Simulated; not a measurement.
**C2H6AsNSi: inputs that go wrong**

Aim: try 3 inputs for C2H6AsNSi as typed, read how each ends, and find what has to change.

Computed with an electronic-structure code, Gaussian basis. Level: the settings change from run to run.

## 1. The molecule

An earlier PBE0-D4 in a triple-zeta def2 set relaxation fixed the geometry.

SMILES `C#CN[AsH][SiH3]`, 11 atoms, charge 0, spin multiplicity 1.

Atoms are counted from 1 here; the program's logs count them from 0.

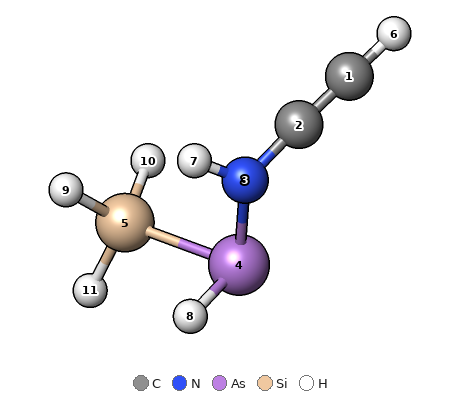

The geometry (carbon grey, nitrogen blue, arsenic purple, silicon light orange, hydrogen white); atoms are numbered from 1 in the order of the file.

## 2. Try 1

The input, in.yaml:

```yaml
crystal:
  periodic: [false, false, false]
  atoms:
    - {symbol: C, position_ang: [1.303059, 1.678030, 0.111964]}
    - {symbol: C, position_ang: [1.015838, 0.910717, 0.281012]}
    - {symbol: N, position_ang: [0.723204, 0.045484, 0.526741]}
    - {symbol: As, position_ang: [0.402451, -0.661109, -0.407671]}
    - {symbol: Si, position_ang: [-1.193949, -0.668611, -0.368113]}
    - {symbol: H, position_ang: [1.341232, 2.018606, -0.027030]}
    - {symbol: H, position_ang: [0.268969, -0.005482, 0.943503]}
    - {symbol: H, position_ang: [0.469152, -1.649638, 0.132215]}
    - {symbol: H, position_ang: [-1.309199, -0.575123, 0.557693]}
    - {symbol: H, position_ang: [-1.275252, 0.185861, -0.886819]}
    - {symbol: H, position_ang: [-1.375282, -1.479094, -0.804018]}
basis:
  gaussian: {orbitals: aug-pcseg-2}
hamiltonian: {xc: {name: r2SCAN50}}
```

Started as:

```bash
> dft run in.yaml --threads 4 --pin off --events-out ev --progress --plain --max-ram 10444MiB
```

Standard output:

```text
Functional definition: r2SCAN50
  name "r2SCAN50"
  cite "Bursch, Neugebauer, Ehlert & Grimme, J. Chem. Phys. 156, 134105 (2022) doi:10.1063/5.0086040"
  cite "Furness, Kaplan, Ning, Perdew & Sun, J. Phys. Chem. Lett. 11, 8208 (2020) doi:10.1021/acs.jpclett.0c02405"
  cite "Furness, Kaplan, Ning, Perdew & Sun, J. Phys. Chem. Lett. 11, 9248 (2020) doi:10.1021/acs.jpclett.0c03077"
  parent r2scan
  parameter a = 0.5
  parameter k0 = 0.174
  parameter k1 = 0.065
  parameter a1 = 4.9479
  exchange = (1 - a)*r2scan_x(k0 = k0, k1 = k1, a1 = a1) + a*exact_x
  correlation = r2scan_c
1933 factors; their error is unknown
mean field evaluation 1: about -72212.1821 eV, gradient 1.2e2 eV
mean field evaluation 2: about -72216.0336 eV, gradient 9.6e1 eV
mean field evaluation 4: about -72234.3609 eV, gradient 6.0e0 eV
mean field evaluation 8: about -72235.0971 eV, gradient 6.6e-1 eV
mean field evaluation 16: about -72235.0973 eV, gradient 1.7e-5 eV
a density is far from that of the atoms, so the factors are made again for it
2424 factors; integrals over basis functions are off by at most 1.1e-3 eV
mean field -72235.09857247 eV, -2654.5909098299 hartree, gradient 2.7e-5 eV, S^2 0.000000; 0 other end points of the search recorded, 1 dependent functions left out
reference -72235.09859314 eV, -2654.5909105895 hartree; 36, 36 occupied and 348, 348 virtual orbitals, 2424 factors
Total energy: -72235.09859314 eV, -2654.5909105895 hartree
```

Wall time 46 s (4 threads of AMD EPYC 7R43, shared host); peak memory 2 GiB.

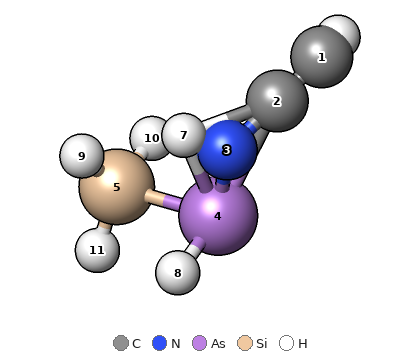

The geometry of this input.

What is wrong: It ended without an error, which proves nothing about the input. The geometry is squeezed well below its size. The shortest distance is 0.37 Å (C1–H6), against 1.01 Å in the relaxed molecule. Its energy is no property of the relaxed molecule. To mend it, use the relaxed coordinates.

## 3. Try 2

The input, in.yaml:

```yaml
crystal:
  periodic: [false, false, false]
  atoms:
    - {symbol: C, position_ang: [2.181880, 2.636859, 0.342574]}
    - {symbol: C, position_ang: [1.797207, 1.539349, 0.536427]}
    - {symbol: N, position_ang: [1.137428, 0.008921, 0.874274]}
    - {symbol: As, position_ang: [0.804342, -1.237357, -0.982790]}
    - {symbol: Si, position_ang: [-1.880249, -0.854330, -0.721763]}
    - {symbol: H, position_ang: [2.629353, 3.841735, -0.017830]}
    - {symbol: H, position_ang: [0.564790, 0.030546, 1.685587]}
    - {symbol: H, position_ang: [0.787170, -2.538447, 0.013651]}
    - {symbol: H, position_ang: [-2.474763, -1.018018, 0.950932]}
    - {symbol: H, position_ang: [-2.429212, 0.255894, -1.401414]}
    - {symbol: H, position_ang: [-2.629101, -2.509801, -1.600759]}
basis:
  gaussian: {orbitals: cc-pVDZ}
hamiltonian: {xc: {name: PBE0-DH}, pseudopotentials: {relativity: none}}
relax: {f_tol: 0.0001, max_steps: 1}
output: {forces: true}
```

Same command.

Standard output:

```text
Functional definition: PBE0-DH
  name "PBE0-DH"
  cite "Brémond & Adamo, J. Chem. Phys. 135, 024106 (2011) doi:10.1063/1.3604569"
  cite "Perdew, Burke & Ernzerhof, Phys. Rev. Lett. 77, 3865 (1996) doi:10.1103/PhysRevLett.77.3865"
  parameter a = 1/2
  parameter c = 1/8
  exchange = (1 - a)*pbe_x + a*exact_x
  correlation = (1 - c)*pbe_c + c*(mp2_os + mp2_ss)
1332 factors; integrals over basis functions are off by at most 2.6e-4 eV
mean field evaluation 1: about -72345.3038 eV, gradient 3.6e1 eV
mean field evaluation 2: about -72345.4408 eV, gradient 3.6e1 eV
mean field evaluation 4: about -72348.9893 eV, gradient 9.6e0 eV
mean field evaluation 8: about -72349.2242 eV, gradient 3.2e-1 eV
mean field evaluation 16: about -72349.2246 eV, gradient 9.9e-5 eV
mean field -72349.22456605 eV, -2658.7849627367 hartree, gradient 2.9e-6 eV, S^2 0.000000; 0 other end points of the search recorded, 0 dependent functions left out
17 core orbitals not correlated: weight in the atoms' cores, before any rotation towards them, 1.000 or more for the frozen orbitals, at most 0.000 for the correlated occupied ones
reference -72349.22458796 eV, -2658.7849635417 hartree; 19, 19 occupied and 81, 81 virtual orbitals, 1332 factors
second order -23.50815044 eV of doubles, -0.00000000 eV of singles
the calculation of the forces begins
relax step   1: F+E_penalty+E_count = -72352.16308486 eV  Δ(F+E_penalty+E_count) = +0.000e0 eV  max|allowed force component| = 9.479e0 eV/Å  Δτ_max = 0.0000 Å  (48 SCF iters, accepted)
Error: geometry relaxation did not converge after 1 steps: max|allowed force component| = 9.48e0 eV/Å (threshold 1.0e-4). Raise `relax.max_steps` over both its present limit and 1, loosen `relax.f_tol`, or start from a geometry closer to equilibrium. Where this run's directory can be resumed (`checkpoint.write`), a resume goes on for up to `relax.max_steps` more
```

Run time: 11 s. Hardware: 4 threads of AMD EPYC 7R43, shared host; peak memory 0.37 GiB.

**Diagnosis.** The run did not converge. The relaxation is allowed too few steps for its threshold. The start was also shaken off the relaxed geometry, so there is far to go. Its coordinates are also moved off the relaxed structure. Cure: raise relax.max_steps.

## 4. Try 3

The input, in.yaml:

```yaml
crystal:
  periodic: [true, true, true]
  atoms:
    - {symbol: C, position_ang: [1.712592, 2.205410, 0.171679]}
    - {symbol: C, position_ang: [1.335101, 1.196942, 0.430885]}
    - {symbol: N, position_ang: [0.950497, 0.059779, 0.692289]}
    - {symbol: As, position_ang: [0.617092, -1.013700, -0.625095]}
    - {symbol: Si, position_ang: [-1.569190, -0.878746, -0.564439]}
    - {symbol: H, position_ang: [2.056555, 3.095196, -0.041447]}
    - {symbol: H, position_ang: [0.412419, -0.008405, 1.446705]}
    - {symbol: H, position_ang: [0.616600, -2.168096, 0.173769]}
    - {symbol: H, position_ang: [-2.007438, -0.881855, 0.732968]}
    - {symbol: H, position_ang: [-1.955386, 0.284987, -1.165534]}
    - {symbol: H, position_ang: [-2.108766, -1.943952, -1.232827]}
basis:
  gaussian: {orbitals: aug-pcseg-2}
hamiltonian: {xc: {name: LC-wPBE}}
accuracy: high
```

Same command.

Standard output:

```text
Error: YAML parse error: error: line 2 column 3: crystal: missing field `lattice` (a structure is typed as `lattice` and `atoms`, a molecule's as `atoms` in Å alone, or read from a run's directory, `checkpoint`)
 --> <input>:2:3
  |
1 | crystal:
2 |   periodic: [true, true, true]
  |   ^ crystal: missing field `lattice` (a structure is typed as `lattice` and `atoms`, a molecule's as `atoms` in Å alone, or read from a run's directory, `checkpoint`)
3 |   atoms:
4 |     - {symbol: C, position_ang: [1.712592, 2.205410, 0.171679]}
  |
```

It took 0.05 s on 4 threads of AMD EPYC 7R43, shared host.

What is wrong: Refused before any calculation. The molecule is marked periodic without a cell. Its coordinates are also moved off the relaxed structure. Fix: set periodic to false, or give a lattice.

## 5. Summary

```csv
try,level,ended,cause,time
1,r2SCAN50/aug-pcseg-2,converged,the geometry is squeezed well below its size,46 s
2,PBE0-DH/cc-pVDZ,not converged,the relaxation is allowed too few steps for its threshold,11 s
3,LC-wPBE/aug-pcseg-2,refused,the molecule is marked periodic without a cell,0.05 s
```

In words: 1 converged, 1 not converged, 1 refused. A refusal costs next to no computing time. The dangerous case is the input that converges on a wrong geometry, charge, spin, basis or grid: often only a look at the input shows it.
